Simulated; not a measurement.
**SiC (F-43m): Br_C, q = −1**

One charge state (−1) of a substitutional impurity in SiC (F-43m), run in a cell of 54 host atoms with 1 C taken out and 1 Br put in.

Main program and level: unnamed code; plane-wave PAW DFT, r2SCAN; relaxation and single points of a defect supercell at fixed charge in a uniform background.

## 1. The starting structure

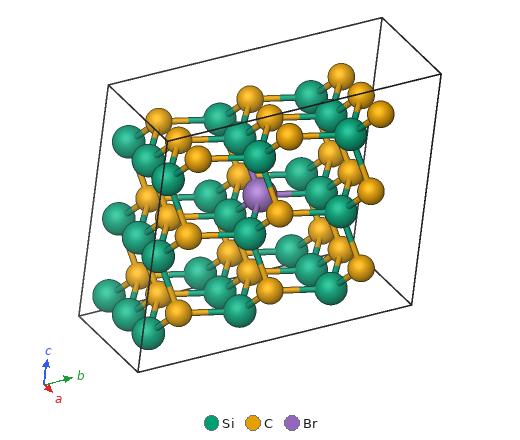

The starting structure, seen slightly off an axis (silicon teal, carbon orange, bromine purple).

The cell holds 54 atoms: 27 Si, 26 C and 1 Br. Its edges and angles: a = 9.242 Å, b = 9.242 Å, c = 9.242 Å, α = 60.0°, β = 60.0°, γ = 60.0°. It derives from SiC (space group F-43m). Nearest the centre at fractional (0.417, 0.417, 0.417): Br28 at 0.00 Å, Si29 at 1.89 Å, Si33 at 1.89 Å, Si45 at 1.89 Å, Si27 at 1.89 Å, C46 at 3.08 Å, C34 at 3.08 Å, C16 at 3.08 Å. The cell carries charge −1.

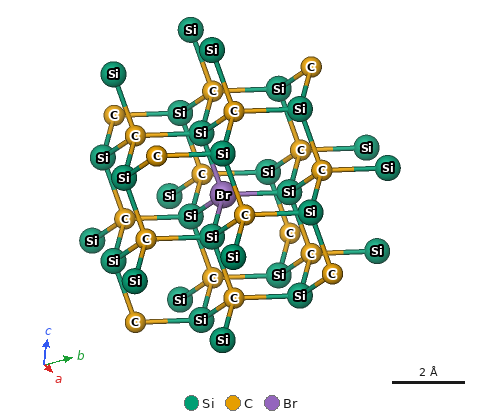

The atoms within 5 Å of the centre.

Structure file:

```xyz
54
Lattice="0.0000 6.5349 6.5349 6.5349 0.0000 6.5349 6.5349 6.5349 0.0000" Properties=species:S:1:pos:R:3 pbc="T T T"
Si    0.0000    0.0000    0.0000
C     1.0891    1.0891    1.0891
Si    2.1783    2.1783    0.0000
C     3.2674    3.2674    1.0891
Si    4.3566    4.3566    0.0000
C     5.4457    5.4457    1.0891
Si    2.1783    0.0000    2.1783
C     3.2674    1.0891    3.2674
Si    4.3566    2.1783    2.1783
C     5.4457    3.2674    3.2674
Si    6.5349    4.3566    2.1783
C     7.6240    5.4457    3.2674
Si    4.3566    0.0000    4.3566
C     5.4457    1.0891    5.4457
Si    6.5349    2.1783    4.3566
C     7.6240    3.2674    5.4457
Si    8.7132    4.3566    4.3566
C     9.8023    5.4457    5.4457
Si    0.0000    2.1783    2.1783
C     1.0891    3.2674    3.2674
Si    2.1783    4.3566    2.1783
C     3.2674    5.4457    3.2674
Si    4.3566    6.5349    2.1783
C     5.4457    7.6240    3.2674
Si    2.1783    2.1783    4.3566
C     3.2674    3.2674    5.4457
Si    4.3566    4.3566    4.3566
Br    5.4457    5.4457    5.4457
Si    6.5349    6.5349    4.3566
C     7.6240    7.6240    5.4457
Si    4.3566    2.1783    6.5349
C     5.4457    3.2674    7.6240
Si    6.5349    4.3566    6.5349
C     7.6240    5.4457    7.6240
Si    8.7132    6.5349    6.5349
C     9.8023    7.6240    7.6240
Si    0.0000    4.3566    4.3566
C     1.0891    5.4457    5.4457
Si    2.1783    6.5349    4.3566
C     3.2674    7.6240    5.4457
Si    4.3566    8.7132    4.3566
C     5.4457    9.8023    5.4457
Si    2.1783    4.3566    6.5349
C     3.2674    5.4457    7.6240
Si    4.3566    6.5349    6.5349
C     5.4457    7.6240    7.6240
Si    6.5349    8.7132    6.5349
C     7.6240    9.8023    7.6240
Si    4.3566    4.3566    8.7132
C     5.4457    5.4457    9.8023
Si    6.5349    6.5349    8.7132
C     7.6240    7.6240    9.8023
Si    8.7132    8.7132    8.7132
C     9.8023    9.8023    9.8023
```

Screening for the image-charge correction: ε∞ = 7.06, ε0 = 10.43, computed on the host (DFPT, PBEsol, on the r2SCAN cell), and a cell off the functional's own equilibrium shifts the ionic part.

The cell's shortest repeat is 9.2 Å.

## 2. Relaxation, r2SCAN

Each atom starts 0.05 Å or so off its site in a random direction: a symmetric start keeps its symmetry, and would miss off-centre moves and Jahn–Teller distortions. Forces are taken on a 2×2×2 shifted mesh. The cell holds 1 electron more than the neutral one, with a uniform background that keeps it neutral on the whole.

qm1.relax/input.yaml reads:

```yaml
crystal:
  lattice:
    - [0.0, 2.17829624, 2.17829624]
    - [2.17829624, 0.0, 2.17829624]
    - [2.17829624, 2.17829624, 0.0]
  atoms:
    - { symbol: Si, position: [0.0, 0.0, 0.0] }
    - { symbol: C, position: [0.25, 0.25, 0.25] }
  supercell: [3, 3, 3]
  defects: [{ substitution: { at: 27, symbol: Br } }]
total_charge: -1
basis:
  ecutwfc: 500
  xc_grid: 2
hamiltonian:
  xc: r2scan
  pseudopotentials: { kind: paw, paw: { folder: soft_1 } }
kpoints:
  mp_grid: { grid: [2, 2, 2], shift: [0.5, 0.5, 0.5] }
scf:
  occupations: { method: fixed }
  max_iter: 60
output:
  forces: true
  charged_corrections: { epsilon: 7.06, static_epsilon: 10.43 }
relax:
  f_tol: 0.02
  max_steps: 80
  random_displacement: { amplitude: 0.05, seed: 7292 }
checkpoint:
  write: "../qm1.relax.run"
  compress: false
  write_wavefunctions: true
  write_every: 100000
```

Command:

```
$ dft run input.yaml --threads 4 --pin off --max-ram 7536MiB --backend cpu --events-out ev --progress --plain --runs-dir out
```

Numbers of over 12 decimals in the logs are rounded to 6 here.

The program printed:

```text
[... repeated set-up lines and file paths are left out, and long positions are rounded to six places ...]
Engine: dft, x86_64-unknown-linux-gnu
Pseudopotentials: kind: paw
Pseudopotential: Si, paw, valence charge 4, recommended cutoff 500 eV (meta_gga), soft_1/Si.paw
Pseudopotential: C, paw, valence charge 4, recommended cutoff 500 eV (meta_gga), soft_1/C.paw
Pseudopotential: Br, paw, valence charge 7, recommended cutoff 500 eV (meta_gga), soft_1/Br.paw
Functional definition: r2SCAN
  parameter k0 = 0.174
  parameter k1 = 0.065
  parameter a1 = 4.9479
  exchange = r2scan_x(k0 = k0, k1 = k1, a1 = a1)
  correlation = r2scan_c
Crystal: 54 atoms, lattice volume = 558.142 Å³
Basis set: ecut = 500 eV, 14163 PW (Γ), exchange–correlation on 144×144×144 points (8 copies of the dense FFT grid, shifted against one another)
Bands: 164, of which v1, the nominal top of the filled ones, is band 110 counted from 1 (109 counted from 0)
Symmetry: 1 space group operations
k-points: 4 of 8 (time reversal used)
Non-local potential: Si, projectors of the file, l = 0: 2, l = 1: 2, l = 2: 1
Non-local potential: C, projectors of the file, l = 0: 2, l = 1: 2, l = 2: 1
Non-local potential: Br, projectors of the file, l = 0: 2, l = 1: 2, l = 2: 2
PAW form: soft (Blöchl's): semilocal exchange-correlation on the pseudo side does not see the compensation charge
PAW frozen core: Si, regenerated for the run's functional (the file was generated under x = pbe(κ = 0.804, μ = 0.219515), c = pbe(β = 0.066725))
PAW frozen core: C, regenerated for the run's functional (the file was generated under x = pbe(κ = 0.804, μ = 0.219515), c = pbe(β = 0.066725))
PAW frozen core: Br, regenerated for the run's functional (the file was generated under x = pbe(κ = 0.804, μ = 0.219515), c = pbe(β = 0.066725))
PAW one-centre angular grid: Si, 302 points (default); XC on 160 Gauss nodes
PAW one-centre angular grid: C, 302 points (default); XC on 219 of its mesh's 2255 points in the sphere
PAW one-centre angular grid: Br, 302 points (default); XC on 160 Gauss nodes
Initial density: superposition of atomic densities (chi_scale 0.1, normalization cell, long waves kept (reshape's long-wave potential 0.12 eV rms))
Initial wavefunctions: pseudopotential atomic-orbital guess
Functional: x = r2scan, c = r2scan; τ floored in thin density (d = 2e-4 eV/Å³)
SCF iter   1: F=—  HF=-26608.924291 eV  |F-HF|=—  |Δ(HF+E_count)|=         —  Δρ=1.32e-1  dr2=1.47e2  dr2_τ=1.38e1  ethr=3.10e-3  ⟨swp⟩=5.0  Hψ=2293  notcnv=0  defer=200
preconditioner: auto → Resta (q_TF=auto, 2.336 Å⁻¹)  ε∞=3.9  [insulator: Δε(μ)=0.056 eV  Ē_g=13.670 eV  n_scr=112 (ndim 8)  ℏωp=23.3 eV  f_vac=0.000  ε∞_Penn≈3.9]
SCF iter   2: F=—  HF=-26574.496444 eV  |F-HF|=—  |Δ(HF+E_count)|=    3.44e1  Δρ=4.88e-2  dr2=1.25e1  dr2_τ=1.54e0  ethr=3.10e-3  ⟨swp⟩=5.0  Hψ=1428  notcnv=0  defer=205
SCF iter   3: F=—  HF=-26574.668046 eV  |F-HF|=—  |Δ(HF+E_count)|=   1.72e-1  Δρ=2.01e-2  dr2=1.45e0  dr2_τ=3.82e-2  ethr=3.10e-3  ⟨swp⟩=2.8  Hψ=1039  notcnv=0  defer=205
SCF iter   4: F=—  HF=-26575.026110 eV  |F-HF|=—  |Δ(HF+E_count)|=   3.58e-1  Δρ=3.16e-3  dr2=1.01e-1  dr2_τ=5.38e-3  ethr=6.58e-4  ⟨swp⟩=3.5  Hψ=910  notcnv=0  defer=208
SCF iter   5: F=—  HF=-26575.023950 eV  |F-HF|=—  |Δ(HF+E_count)|=   2.16e-3  Δρ=7.29e-4  dr2=2.39e-3  dr2_τ=2.16e-4  ethr=4.60e-5  ⟨swp⟩=4.0  Hψ=732  notcnv=0  defer=208
SCF iter   6: F=—  HF=-26575.024836 eV  |F-HF|=—  |Δ(HF+E_count)|=   8.85e-4  Δρ=1.90e-4  dr2=2.57e-4  dr2_τ=1.92e-5  ethr=1.09e-6  ⟨swp⟩=3.0  Hψ=1108  notcnv=0  defer=208
SCF iter   7: F=—  HF=-26575.024860 eV  |F-HF|=—  |Δ(HF+E_count)|=   2.42e-5  Δρ=4.43e-5  dr2=1.35e-5  dr2_τ=1.00e-6  ethr=1.17e-7  ⟨swp⟩=2.8  Hψ=902  notcnv=0  defer=208
SCF iter   8: F=-26575.024861 eV  HF=-26575.024862 eV  |F-HF|=8.95e-7  |Δ(HF+E_count)|=   2.06e-6  Δρ=1.33e-5  dr2=1.66e-6  dr2_τ=1.28e-7  ethr=4.55e-9  ⟨swp⟩=5.8  Hψ=2097  notcnv=0
SCF 1 converged in 8 iterations: F = -26575.024861 eV  dr2 = 1.66e-6
  greatest PAW one-centre occupation: 0.944 electrons in one spin orbital (limit 2), on the Br atom at site 27 (counted from 0), in its partial waves of l = 0
relax step   1: F+E_penalty+E_count = -26575.02486115 eV  Δ(F+E_penalty+E_count) = +0.000e0 eV  max|allowed force component| = 8.373e0 eV/Å  Δτ_max = 0.0000 Å  (8 SCF iters, dr2 threshold 1.00e-5 eV, accepted)
[... the SCF cycles and remarks between the steps are left out from here to the last step ...]
relax step   2: F+E_penalty+E_count = -26582.53285873 eV  Δ(F+E_penalty+E_count) = -7.508e0 eV  max|allowed force component| = 4.101e0 eV/Å  Δτ_max = 0.1949 Å  (6 SCF iters, dr2 threshold 1.00e-4 eV, accepted)
relax step   3: F+E_penalty+E_count = -26586.30717501 eV  Δ(F+E_penalty+E_count) = -3.774e0 eV  max|allowed force component| = 2.432e0 eV/Å  Δτ_max = 0.1953 Å  (6 SCF iters, dr2 threshold 1.00e-4 eV, accepted)
relax step   4: F+E_penalty+E_count = -26587.18285627 eV  Δ(F+E_penalty+E_count) = -8.757e-1 eV  max|allowed force component| = 7.155e-1 eV/Å  Δτ_max = 0.1999 Å  (6 SCF iters, dr2 threshold 1.00e-4 eV, accepted)
relax step   5: F+E_penalty+E_count = -26587.32550395 eV  Δ(F+E_penalty+E_count) = -1.426e-1 eV  max|allowed force component| = 5.330e-1 eV/Å  Δτ_max = 0.0883 Å  (5 SCF iters, dr2 threshold 4.43e-5 eV, accepted)
relax step   6: F+E_penalty+E_count = -26587.42468780 eV  Δ(F+E_penalty+E_count) = -9.918e-2 eV  max|allowed force component| = 4.445e-1 eV/Å  Δτ_max = 0.1025 Å  (6 SCF iters, dr2 threshold 2.46e-5 eV, accepted)
relax step   7: F+E_penalty+E_count = -26587.47497910 eV  Δ(F+E_penalty+E_count) = -5.029e-2 eV  max|allowed force component| = 2.474e-1 eV/Å  Δτ_max = 0.0501 Å  (4 SCF iters, dr2 threshold 1.00e-4 eV, accepted)
relax step   8: F+E_penalty+E_count = -26587.49622695 eV  Δ(F+E_penalty+E_count) = -2.125e-2 eV  max|allowed force component| = 7.778e-2 eV/Å  Δτ_max = 0.0301 Å  (4 SCF iters, dr2 threshold 1.90e-5 eV, accepted)
relax step   9: F+E_penalty+E_count = -26587.49928492 eV  Δ(F+E_penalty+E_count) = -3.058e-3 eV  max|allowed force component| = 4.734e-2 eV/Å  Δτ_max = 0.0074 Å  (5 SCF iters, dr2 threshold 5.98e-7 eV, accepted)
relax step  10: F+E_penalty+E_count = -26587.49909732 eV  Δ(F+E_penalty+E_count) = +1.876e-4 eV  max|allowed force component| = 7.226e-2 eV/Å  Δτ_max = 0.0135 Å  (6 SCF iters, rejected (line search))
relax step  11: F+E_penalty+E_count = -26587.49928497 eV  Δ(F+E_penalty+E_count) = -4.406e-8 eV  max|allowed force component| = 4.731e-2 eV/Å  Δτ_max = 0.0000 Å  (6 SCF iters, accepted)
relax step  12: F+E_penalty+E_count = -26587.49909528 eV  Δ(F+E_penalty+E_count) = +1.897e-4 eV  max|allowed force component| = 7.236e-2 eV/Å  Δτ_max = 0.0135 Å  (5 SCF iters, dr2 threshold 8.29e-7 eV, rejected (line search))
SCF iter   1: F=—  HF=-26587.500869 eV  |F-HF|=—  |Δ(HF+E_count)|=         —  Δρ=5.83e-4  dr2=3.52e-3  dr2_τ=9.39e-4  ethr=1.80e-5  ⟨swp⟩=5.5  Hψ=1262  notcnv=0  defer=208
SCF iter   2: F=—  HF=-26587.500543 eV  |F-HF|=—  |Δ(HF+E_count)|=   3.26e-4  Δρ=2.64e-4  dr2=3.62e-4  dr2_τ=8.95e-6  ethr=1.60e-6  ⟨swp⟩=2.8  Hψ=981  notcnv=0  defer=208
SCF iter   3: F=—  HF=-26587.500512 eV  |F-HF|=—  |Δ(HF+E_count)|=   3.06e-5  Δρ=9.59e-5  dr2=4.19e-5  dr2_τ=1.28e-6  ethr=1.65e-7  ⟨swp⟩=2.8  Hψ=844  notcnv=0  defer=208
SCF iter   4: F=—  HF=-26587.500256 eV  |F-HF|=—  |Δ(HF+E_count)|=   2.56e-4  Δρ=1.72e-5  dr2=1.15e-6  dr2_τ=7.63e-8  ethr=1.90e-8  ⟨swp⟩=2.5  Hψ=850  notcnv=0  defer=198
SCF iter   5: F=-26587.500256 eV  HF=-26587.500257 eV  |F-HF|=2.29e-8  |Δ(HF+E_count)|=   5.48e-7  Δρ=3.77e-6  dr2=9.75e-8  dr2_τ=9.85e-9  ethr=4.55e-11  ⟨swp⟩=5.0  Hψ=2324  notcnv=0
SCF 13 converged in 5 iterations: F = -26587.500256 eV  dr2 = 9.75e-8
relax step  13: F+E_penalty+E_count = -26587.50025649 eV  Δ(F+E_penalty+E_count) = -9.715e-4 eV  max|allowed force component| = 1.290e-2 eV/Å  Δτ_max = 0.0066 Å  (5 SCF iters, accepted)
NSCF: frozen V_eff on 4 k-points
the band table was solved once a step of the walk had ended and its energy, with any forces and stress, was formed, with the checks that follow a solve (3800 applications of the Hamiltonian). They found nothing against the state; [...]
iter 1 solved again at ethr=4.43e-11 eV; its pass at ethr=3.10e-3 eV (dr2=9.74e-8 eV) is discarded
SCF iter   1: F=—  HF=-26587.500257 eV  |F-HF|=—  |Δ(HF+E_count)|=         —  Δρ=3.77e-6  dr2=9.75e-8  dr2_τ=9.85e-9  ethr=4.43e-11  ⟨swp⟩=1.0  Hψ=1828  notcnv=0
SCF iter   2: F=-26587.500257 eV  HF=-26587.500257 eV  |F-HF|=9.66e-9  |Δ(HF+E_count)|=   4.39e-9  Δρ=1.99e-6  dr2=1.92e-8  dr2_τ=7.19e-10  ethr=4.43e-11  ⟨swp⟩=4.0  Hψ=1806  notcnv=0
SCF 14 converged in 2 iterations: F = -26587.500257 eV  dr2 = 1.92e-8
NSCF: frozen V_eff on 4 k-points
the band table was solved once a step of the walk had ended and its energy, with any forces and stress, was formed, with the checks that follow a solve (2476 applications of the Hamiltonian). They found nothing against the state; [...]
SCF converged after 2 iterations
Free energy (F): -26587.500257 eV
Harris-Foulkes:  -26587.500257 eV  (|F-HF|=9.66e-9)
Internal energy: -26587.500257 eV  (E = F + TS)
E sigma→0 (E₀):  -26587.500257 eV
Fermi energy:    11.923254 eV
--- Per-component energies (eV) ---
  E_band       = 746.766682
  E_kinetic    = 3706.894578
  E_local      = -2559.626894  (includes V_loc(G=0)·N_el)
  E_nonlocal   = 1225.632204
  E_hartree    = 871.138195
  E_xc         = -2897.808435
  E_vxc        = -3268.136955  (∫ρ·V_xc dr)
  E_paw        = -18975.443935  (= ΣΔE_a)
  E_vpaw       = -252.577938  (= ΣTr[D̂ρ^β])
  E_aug_tail   = 0.000386  (compensation charges beyond the density's cutoff)
  E_vtau       = 152.304450  (kinetic-family band-sum trace: ∫τ·v_τ [+ j·A + Jᵃ·Aᵃ] dr)
  E_ewald      = -7955.420348
  E_core_change = -2.866008  (= ΣΔE_core)
  E_smearing   = -0.000000  (= −TS)
  E_closure    = 0.000000  (closes the sum)
  E_deformation_potential = -18.354498  (in the stress; not in F)
  Σ components = -26587.500257   (vs F -26587.500257, Δ=0.00e0)
--- Forces (eV/Å), atoms counted from 1 ---
  atom   1  Si     0.00479466    -0.00022962     0.00149081
  atom   2  C      0.00320056    -0.00804892     0.00040547
  [... 9 atoms left out ...]
  atom  12  C     -0.00439294    -0.00108542     0.00434004
  [... 3 atoms left out ...]
  atom  16  C      0.00018488     0.00053243    -0.00627788
  [... 10 atoms left out ...]
  atom  27  Si     0.00419221    -0.00033579     0.00395275
  atom  28  Br    -0.00195129     0.00258309    -0.00441589
  atom  29  Si     0.00163198     0.00329538    -0.00175475
  atom  30  C     -0.00141033    -0.00186461    -0.00244869
  [... 2 atoms left out ...]
  atom  33  Si     0.00789234     0.00339149     0.00533342
  atom  34  C     -0.00050940    -0.00220120     0.00006945
  [... 10 atoms left out ...]
  atom  45  Si     0.00526975    -0.00330160    -0.00573750
  atom  46  C     -0.00353111    -0.00279601    -0.00334999
  [... 8 atoms left out ...]
  max |Σ_I F_I| component: 2.52e-3 eV/Å
--- Charged-cell corrections in eV (Makov–Payne, q = -1.000 e, ε = 10.430) ---
  F (periodic)     = -26587.500257  (uncorrected; the corrections below are reported, never added to it)
  E_corr1          = +0.242156  (monopole, q²α_M/2εL)
  F Makov-Payne    = -26587.258100  (F + E_corr1; no measured alignment; for a localised charge, not one spread in a band: unchecked)
  no potential alignment in this run, which stands beside a crystal: run the host's input off dft write-host-input, and read the two finished runs by dft place-levels (neither reads a slab, a wire or a sheet, whose cell leaves a vacuum)
--- Band table (eV) ---
  k-point 0: bands = ["-8.5398", "-6.3838", "-5.4244", "-4.8634", [... 156 left out ...] "18.4264", "18.4982", "18.5331", "18.6185"]
  k-point 1: bands = ["-8.5299", "-6.1479", "-5.7375", "-5.3687", [... 156 left out ...] "18.2438", "18.3196", "18.4089", "18.4580"]
  [... further k-points left out ...]
--- Relaxed structure (13 steps of the walk, 11 accepted, 0 SCFs on fresh bases) ---
  F+E_penalty+E_count = -26587.50025649 eV   max|allowed force component| = 1.290e-2 eV/Å
  atoms:
    - { symbol: Si, position: [-0.000785, 0.000538, 0.000469] }
    - { symbol: C, position: [0.079772, 0.087105, 0.081016] }
    [... 9 atoms left out ...]
    - { symbol: C, position: [0.081330, 0.416965, 0.752295] }
    [... 3 atoms left out ...]
    - { symbol: C, position: [0.075581, 0.749240, 0.421961] }
    [... 10 atoms left out ...]
    - { symbol: Si, position: [0.302549, 0.301490, 0.303853] }
    - { symbol: Br, position: [0.411196, 0.422070, 0.412373] }
    - { symbol: Si, position: [0.319750, 0.316649, 0.714833] }
    - { symbol: C, position: [0.416727, 0.416096, 0.755661] }
    [... 2 atoms left out ...]
    - { symbol: Si, position: [0.303715, 0.756381, 0.304994] }
    - { symbol: C, position: [0.419563, 0.751128, 0.420854] }
    [... 10 atoms left out ...]
    - { symbol: Si, position: [0.713717, 0.316599, 0.320984] }
    - { symbol: C, position: [0.754388, 0.416110, 0.418019] }
    [... 8 atoms left out ...]
```

It took 2.4 min on 4 threads of Intel Xeon Platinum 8375C at 2.90GHz (Ice Lake), shared host; peak memory 2.8 GiB; 9.1 min of CPU time.

The steps of the relaxation:

```csv
step,energy less that of the first step (eV),largest force component (eV/Å)
1,0.0000,8.3729
2,-7.5080,4.1009
3,-11.2823,2.4319
4,-12.1580,0.7155
5,-12.3006,0.5330
6,-12.3998,0.4445
7,-12.4501,0.2474
8,-12.4714,0.0778
9,-12.4744,0.0473
10,-12.4742,0.0723
11,-12.4744,0.0473
12,-12.4742,0.0724
13,-12.4754,0.0129
```

Relaxation steps 10, 12 were tried and not accepted.

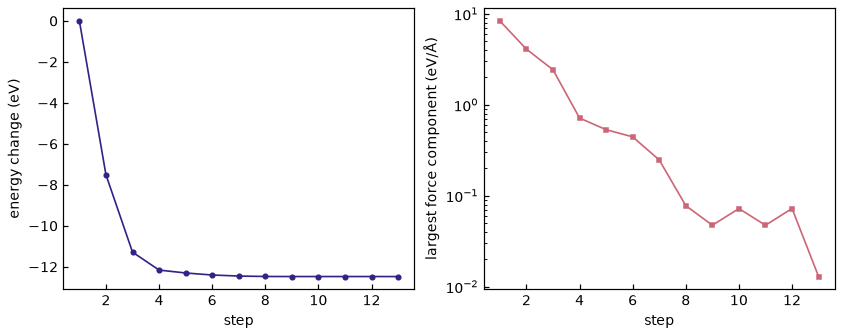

Energy and largest force along the relaxation.

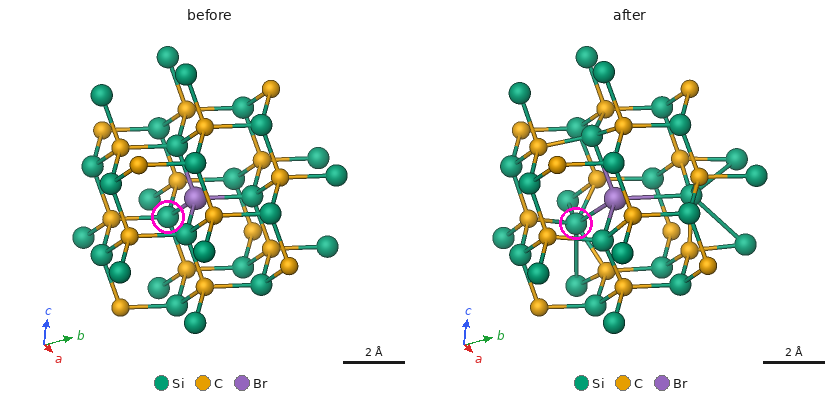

Before and after: the atoms that start within 5 Å of the centre. Si27, which moves most, is ringed if it is among them.

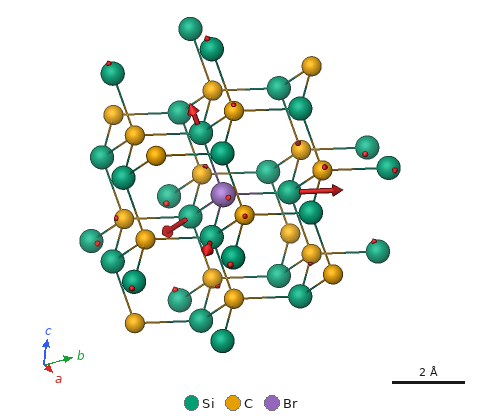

Displacements in the relaxation from the typed sites near the centre, exaggerated, the mean shift taken out; the longest in the cell stands for 0.70 Å.

The atoms that moved most (Å, from the sites as typed, ahead of the random displacement, the mean shift of all atoms taken out):

```csv
atom,dx,dy,dz,length
Si27,-0.407,-0.394,-0.408,0.698
Si33,0.394,-0.379,0.394,0.675
Si45,-0.197,0.226,0.200,0.360
Si29,0.199,0.226,-0.196,0.359
Si25,0.045,0.051,-0.052,0.085
Si9,-0.051,0.050,0.045,0.085
Si19,0.040,0.045,-0.040,0.072
Si3,-0.039,0.045,0.040,0.072
```

The largest force component ends at 0.0129 eV/Å, within the tolerance of 0.02 eV/Å. The energy fell by 12.48 eV, counted from the randomly displaced start.

Neighbours of Br28 at the end:

```csv
atom,distance (Å)
Si29,2.284
Si45,2.284
Si33,2.523
Si27,2.549
C32,3.063
C16,3.064
C26,3.066
C10,3.067
C44,3.095
C12,3.096
C22,3.117
C34,3.121
```

Among the atoms that came to bonding distance: Si33–Si3 2.50 Å (from 3.08); Si33–Si19 2.50 Å (from 3.08); Si33–Si21 2.55 Å (from 3.08).

(Part 1 of 2 ends here.)

[Logs are printed without paths, hosts, clocks, repeated set-up lines and the standing remarks that a program may print on its own settings, such as how far it seeks lower states.]

[Hosts, paths, dates, database ids (printed as entryN), source tags and the programs' standing remarks are cut or masked in the printed files.]

[A defect's name tells the site on which it was built; relaxed atoms can leave that site.]

[For some hosts the program warned that the k-mesh of the response run may be too coarse for force constants and the static dielectric constant; such warnings are not shown here.]
